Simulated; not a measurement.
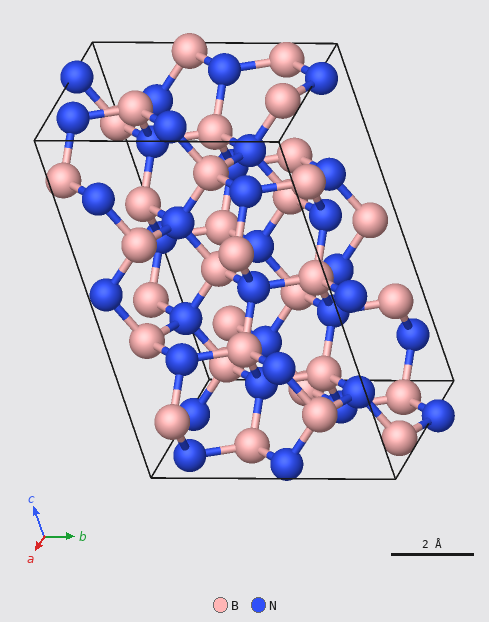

**Figure 1.** The input geometry (ball-and-stick view of the cell of the calculation, seen at an oblique angle). An atom can appear more than once, as a periodic image.

## Single-point calculation, with input and output: BN (part 1 of 2)

System: BN (P6₃mc, 48 atoms in the cell).
Method: DFT PBE, scalar-relativistic, plane waves, PAW, no spin polarisation.

The structure derives from a Materials Project entry.

### Input file
```yaml
crystal:
  lattice:
    - [-3.830909, 2.211777, -4.226855]
    - [3.830909, -2.211777, -4.226855]
    - [-3.830909, -6.63533, 4.226855]
  atoms:
    - { symbol: B, position: [0.666805, 0.333471, 0.0] }
    - { symbol: B, position: [0.166805, 0.833471, 0.0] }
    - { symbol: B, position: [0.833472, 0.000138, 0.833333] }
    - { symbol: B, position: [0.333472, 0.500138, 0.833333] }
    - { symbol: B, position: [0.000138, 0.666804, 0.666667] }
    - { symbol: B, position: [0.500138, 0.166804, 0.666667] }
    - { symbol: B, position: [0.166805, 0.333471, 0.5] }
    - { symbol: B, position: [0.666805, 0.833471, 0.5] }
    - { symbol: B, position: [0.333472, 0.000138, 0.333333] }
    - { symbol: B, position: [0.833472, 0.500138, 0.333333] }
    - { symbol: B, position: [0.500138, 0.666804, 0.166667] }
    - { symbol: B, position: [0.000138, 0.166804, 0.166667] }
    - { symbol: B, position: [0.583471, 0.916805, 0.0] }
    - { symbol: B, position: [0.083471, 0.416805, 0.0] }
    - { symbol: B, position: [0.750138, 0.583472, 0.833333] }
    - { symbol: B, position: [0.250138, 0.083472, 0.833333] }
    - { symbol: B, position: [0.916804, 0.250138, 0.666667] }
    - { symbol: B, position: [0.416804, 0.750138, 0.666667] }
    - { symbol: B, position: [0.083471, 0.916805, 0.5] }
    - { symbol: B, position: [0.583471, 0.416805, 0.5] }
    - { symbol: B, position: [0.250138, 0.583472, 0.333333] }
    - { symbol: B, position: [0.750138, 0.083472, 0.333333] }
    - { symbol: B, position: [0.416804, 0.250138, 0.166667] }
    - { symbol: B, position: [0.916804, 0.750138, 0.166667] }
    - { symbol: "N", position: [0.854029, 0.520695, 0.0] }
    - { symbol: "N", position: [0.354029, 0.020695, 0.0] }
    - { symbol: "N", position: [0.020696, 0.187362, 0.833333] }
    - { symbol: "N", position: [0.520696, 0.687362, 0.833333] }
    - { symbol: "N", position: [0.187362, 0.854028, 0.666667] }
    - { symbol: "N", position: [0.687362, 0.354028, 0.666667] }
    - { symbol: "N", position: [0.354029, 0.520695, 0.5] }
    - { symbol: "N", position: [0.854029, 0.020695, 0.5] }
    - { symbol: "N", position: [0.520696, 0.187362, 0.333333] }
    - { symbol: "N", position: [0.020696, 0.687362, 0.333333] }
    - { symbol: "N", position: [0.687362, 0.854028, 0.166667] }
    - { symbol: "N", position: [0.187362, 0.354028, 0.166667] }
    - { symbol: "N", position: [0.770695, 0.104029, 0.0] }
    - { symbol: "N", position: [0.270695, 0.604029, 0.0] }
    - { symbol: "N", position: [0.937362, 0.770696, 0.833333] }
    - { symbol: "N", position: [0.437362, 0.270696, 0.833333] }
    - { symbol: "N", position: [0.104028, 0.437362, 0.666667] }
    - { symbol: "N", position: [0.604028, 0.937362, 0.666667] }
    - { symbol: "N", position: [0.270695, 0.104029, 0.5] }
    - { symbol: "N", position: [0.770695, 0.604029, 0.5] }
    - { symbol: "N", position: [0.437362, 0.770696, 0.333333] }
    - { symbol: "N", position: [0.937362, 0.270696, 0.333333] }
    - { symbol: "N", position: [0.604028, 0.437362, 0.166667] }
    - { symbol: "N", position: [0.104028, 0.937362, 0.166667] }
basis:
  ecutwfc: 420
  fft_grid_basis: typed
kpoints:
  mp_grid: { grid: [2, 2, 2] }
hamiltonian:
  xc: pbe
  pseudopotentials: { kind: paw }
scf:
  occupations: { method: gaussian, width: 0.05 }
output:
  forces: true
  stress: false
  eigenvalues: true
  bader: false
  write_density: true
  volumetric_format: npy
```

Hardware: 4 threads of Arm Neoverse V1, 24 GiB of memory available, shared host.

Run as:
```bash
dft run input.yaml --threads 4 --pin off --max-ram 10240MiB --backend cpu --events-out ev --progress --plain --runs-dir out
```

### Output
```
Warning: the atoms were moved onto the symmetric positions of the space group found under crystal.symmetry.tolerance 1.0e-5 (fractional; no operation is sought that the atoms, as they stand in a round, miss by more than twice it, and no atom is moved by as much as it), and the run uses the moved positions. Before a round's move an operation carried an atom to 9.88e-6 Å from where it should land, the largest such distance. Atom 2 (counting from 0) moved farthest, by 4.94e-6 Å; the longest move in fractions of the cell, of whichever atom, is 0.05 of the tolerance, in 1 round. To run the atoms as typed, lower crystal.symmetry.tolerance until the operations that they miss are no longer found, or set crystal.symmetry.detect: false (a key that needs symmetry detection or time reversal refuses this as the deck is read). The positions used, in the order of the run's atom list: position: [0.666805, 0.333471, 0.0]; position: [0.166805, 0.833471, 0.0]; position: [0.8334716666666666, 0.00013766666666664828, 0.8333333333333334]; position: [0.33347166666666667, 0.5001376666666667, 0.8333333333333334]; position: [0.00013833333333332392, 0.6668043333333333, 0.6666666666666666]; position: [0.5001383333333334, 0.16680433333333333, 0.6666666666666666]; position: [0.166805, 0.333471, 0.5]; position: [0.666805, 0.833471, 0.5]; position: [0.33347166666666667, 0.00013766666666664828, 0.3333333333333333]; position: [0.8334716666666666, 0.5001376666666667, 0.3333333333333333]; position: [0.5001383333333334, 0.6668043333333333, 0.16666666666666666]; position: [0.00013833333333332392, 0.16680433333333333, 0.16666666666666666]; position: [0.583471, 0.916805, 0.0]; position: [0.083471, 0.416805, 0.0]; position: [0.7501376666666667, 0.5834716666666666, 0.8333333333333334]; position: [0.25013766666666665, 0.08347166666666664, 0.8333333333333334]; position: [0.9168043333333333, 0.2501383333333333, 0.6666666666666666]; position: [0.41680433333333333, 0.7501383333333334, 0.6666666666666666]; position: [0.083471, 0.916805, 0.5]; position: [0.583471, 0.416805, 0.5]; position: [0.25013766666666665, 0.5834716666666666, 0.3333333333333333]; position: [0.7501376666666667, 0.08347166666666664, 0.3333333333333333]; position: [0.41680433333333333, 0.2501383333333333, 0.16666666666666666]; position: [0.9168043333333333, 0.7501383333333334, 0.16666666666666666]; position: [0.854029, 0.520695, 0.0]; position: [0.354029, 0.020695, 0.0]; position: [0.020695666666666664, 0.18736166666666668, 0.8333333333333334]; position: [0.5206956666666667, 0.6873616666666666, 0.8333333333333334]; position: [0.18736233333333335, 0.8540283333333334, 0.6666666666666666]; position: [0.6873623333333333, 0.35402833333333333, 0.6666666666666666]; position: [0.354029, 0.520695, 0.5]; position: [0.854029, 0.020695, 0.5]; position: [0.5206956666666667, 0.18736166666666668, 0.3333333333333333]; position: [0.020695666666666664, 0.6873616666666666, 0.3333333333333333]; position: [0.6873623333333333, 0.8540283333333334, 0.16666666666666666]; position: [0.18736233333333335, 0.35402833333333333, 0.16666666666666666]; position: [0.770695, 0.104029, 0.0]; position: [0.270695, 0.604029, 0.0]; position: [0.9373616666666666, 0.7706956666666667, 0.8333333333333334]; position: [0.4373616666666667, 0.27069566666666667, 0.8333333333333334]; position: [0.10402833333333335, 0.43736233333333335, 0.6666666666666666]; position: [0.6040283333333334, 0.9373623333333334, 0.6666666666666666]; position: [0.270695, 0.104029, 0.5]; position: [0.770695, 0.604029, 0.5]; position: [0.4373616666666667, 0.7706956666666667, 0.3333333333333333]; position: [0.9373616666666666, 0.27069566666666667, 0.3333333333333333]; position: [0.6040283333333334, 0.43736233333333335, 0.16666666666666666]; position: [0.10402833333333335, 0.9373623333333334, 0.16666666666666666]; The lattice was moved too: crystal.lattice keeps the space group found at crystal.symmetry.tolerance 1.0e-5 only nearly: the operation that it misses by the most changes a squared length by the fraction 3.84e-7. The run uses the lattice that is a stretch of the typed one, with no rotation, onto the one that keeps every operation to a double's rounding (on a very oblique basis the stretch itself rounds by more); the deck's lattice vector that moved farthest moved by 7.36e-7 Å. To run the lattice as typed, set crystal.symmetry.tolerance under 3.84e-7, the least fraction by which an operation that the lattice misses changes a squared length (the same key also sets how far an atom may lie from its image, so lowering it can lose operations that the atoms keep only within it), or set crystal.symmetry.detect: false, as for the atoms. crystal.lattice made exact, in Å and degrees: [[-3.8309092125843107, 2.2117766317932417, -4.226855], [3.8309092125843107, -2.2117766317932417, -4.226855], [-3.830909637752872, -6.635329631793221, 4.226855]]. Pasted over the deck's crystal.lattice, beside positions in fractional coordinates, it runs the same cell (given as lengths and angles, that cell in the form's own orientation, a rigid turn of the misfit's size from the one run here, for which a checkpoint.post_process_only pass over this run's state can be refused: where this run relaxes nothing, give such a pass this deck's own crystal.lattice, as typed; behind a relaxation, as crystal.lattice, the state's own cell, identity.cell in its checkpoint.json), and a matrix so pasted ends this notice, except on a very skew basis of the lattice, where the rounding of the pasted numbers themselves can read as a misfit: the cell is then moved again, and that move is told again. The lattice as run is in this notice's lattice.as_run_ang field (Run.prep()["deck_notices"] in Python, the deck_notice line of an events file, deck_notices of dft run --dry-run=json, or deck_notices in record.json in the deck's checkpoint.write directory).
Engine: dft, aarch64-unknown-linux-gnu
Pseudopotentials: kind: paw
Pseudopotential: B, paw, valence charge 3, recommended cutoff 420 eV (normal), B.paw
Pseudopotential: N, paw, valence charge 5, recommended cutoff 420 eV (normal), N.paw
Functional definition: PBE
  parameter kappa = 0.804
  parameter beta = 0.06672455060314922
  exchange = pbe_x(kappa = kappa, mu = beta*pi^2/3)
  correlation = pbe_c(beta = beta)
Crystal: 48 atoms, lattice volume = 286.517 Å³
Basis set: ecut = 420 eV, 5613 PW (Γ), exchange–correlation on 90×90×120 points (8 copies of the dense FFT grid, shifted against one another)
Bands: 144, of which v1, the nominal top of the filled ones, is band 96 counted from 1 (95 counted from 0)
Symmetry: 48 space group operations
Space group: P63mc (ITA 186), of the structure as read, at distance tolerance 6.6e-5 Å
k-points: 5 of 8
Non-local potential: B, projectors of the file, l = 0: 2, l = 1: 2, l = 2: 1
Non-local potential: N, projectors of the file, l = 0: 2, l = 1: 2, l = 2: 1
PAW form: soft (Blöchl's): semilocal exchange-correlation on the pseudo side does not see the compensation charge
PAW one-centre angular grid: B, 110 points (default); XC on 64 Gauss nodes
PAW one-centre angular grid: N, 110 points (default); XC on 64 Gauss nodes
Initial density: superposition of atomic densities (neutral atoms: chi_scale 0, normalization atom), corrected by the library's trained network
Initial wavefunctions: pseudopotential atomic-orbital guess
Functional: x = pbe(κ = 0.804, μ = 0.2195149727645171), c = pbe(β = 0.06672455060314922)
SCF iter   1: F=—  HF=-13013.786886 eV  |F-HF|=—  |Δ(HF+E_count)|=         —  Δρ=2.78e-3  dr2=1.16e-2  ethr=1.77e-3  ⟨swp⟩=6.0  Hψ=2978  notcnv=0  defer=90
preconditioner: auto → Resta (q_TF=auto, 2.552 Å⁻¹)  ε∞=4.0  [insulator: Δε(μ)=5.198 eV  Ē_g=17.451 eV  σ=0.050 eV  W_gap=1.00  n_scr=78 (ndim 8)  ℏωp=30.4 eV  f_vac=0.000  D(μ)=0.00/eV (n_scr^D=0)  ε∞_Penn≈4.0]
SCF iter   2: F=—  HF=-13013.788892 eV  |F-HF|=—  |Δ(HF+E_count)|=   2.01e-3  Δρ=1.02e-3  dr2=1.24e-3  ethr=6.05e-6  ⟨swp⟩=2.0  Hψ=1142  notcnv=0  defer=132
SCF iter   3: F=—  HF=-13013.790597 eV  |F-HF|=—  |Δ(HF+E_count)|=   1.70e-3  Δρ=4.46e-4  dr2=2.77e-4  ethr=6.47e-7  ⟨swp⟩=2.4  Hψ=994  notcnv=0  defer=7
automatic band count: iteration 3 solves 111 bands in place of 144: the levels show a gap, and the empty bands left out lie too high to hold charge; the band table lists the bands solved (type scf.n_extra_bands for more)
SCF iter   4: F=—  HF=-13013.791051 eV  |F-HF|=—  |Δ(HF+E_count)|=   4.54e-4  Δρ=4.97e-5  dr2=4.40e-6  ethr=1.44e-7  ⟨swp⟩=2.0  Hψ=937  notcnv=0  defer=7
SCF iter   5: F=—  HF=-13013.790987 eV  |F-HF|=—  |Δ(HF+E_count)|=   6.39e-5  Δρ=5.67e-6  dr2=4.48e-8  ethr=2.29e-9  ⟨swp⟩=2.0  Hψ=991  notcnv=0  defer=7
SCF iter   6: F=-13013.790987 eV  HF=-13013.790987 eV  |F-HF|=2.12e-9  |Δ(HF+E_count)|=   4.76e-8  Δρ=9.18e-7  dr2=1.62e-9  ethr=2.33e-11  ⟨swp⟩=8.0  Hψ=2033  notcnv=0
SCF 1 converged in 6 iterations: F = -13013.790987 eV  dr2 = 1.62e-9
  greatest PAW one-centre occupation: 0.787 electrons in one spin orbital (limit 2), on the N atom at site 47 (counted from 0), in its partial waves of l = 0
SCF converged after 6 iterations
Free energy (F): -13013.790987 eV
Harris-Foulkes:  -13013.790987 eV  (|F-HF|=2.12e-9)
Internal energy: -13013.790987 eV  (E = F + TS)
E sigma→0 (E₀):  -13013.790987 eV
Fermi energy:    13.774957 eV
```

Time and hardware: the run behind this (48 atoms in its input) took 3 s of wall time on 4 threads of Arm Neoverse V1. The machine was shared, and the program was a development build.
